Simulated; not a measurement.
# PtTe₂: reflectivity from infrared to ultraviolet

Moncheite (PtTe₂), trigonal, space group P3̄m1 (No. 164); a = 4.010 Å and c = 5.201 Å. The run used r²SCAN, from independent transitions between the bands, on a mesh of 12 × 12 × 7 k-points. The carriers enter as a Drude term with a damping of 0.10 eV, which is set by hand. The field points along the optic axis.

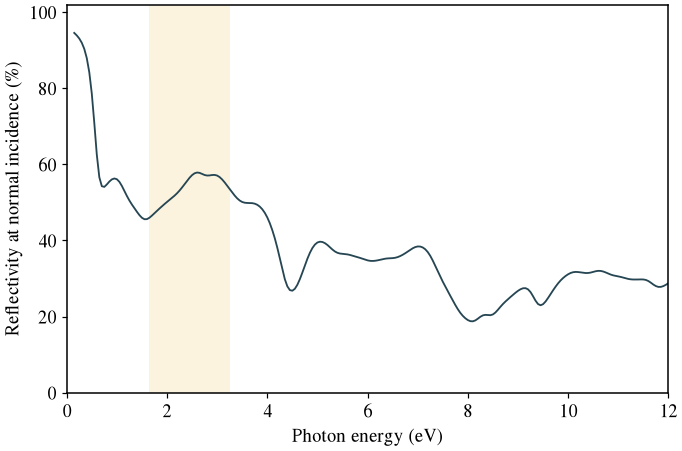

At 0.5 eV the metal reflects 79 % of the light. Within the visible range (shaded) the value runs between 46 and 58 %. The carriers alone would have a plasma energy of 3.9 eV; transitions between bands shape the curve as well.

Local fields are left out. Spin–orbit coupling, sizeable for Pt and Te, isn't included.

Values given without a source come from calculations.

The run (SCF and optical response, r2SCAN, Te2Pt, 3 atoms, k-mesh 9×9×6, cutoff 500 eV, dense mesh 12×12×7) took 6.1 min on 4 threads of Intel Xeon Platinum 8488C (Sapphire Rapids), shared host.
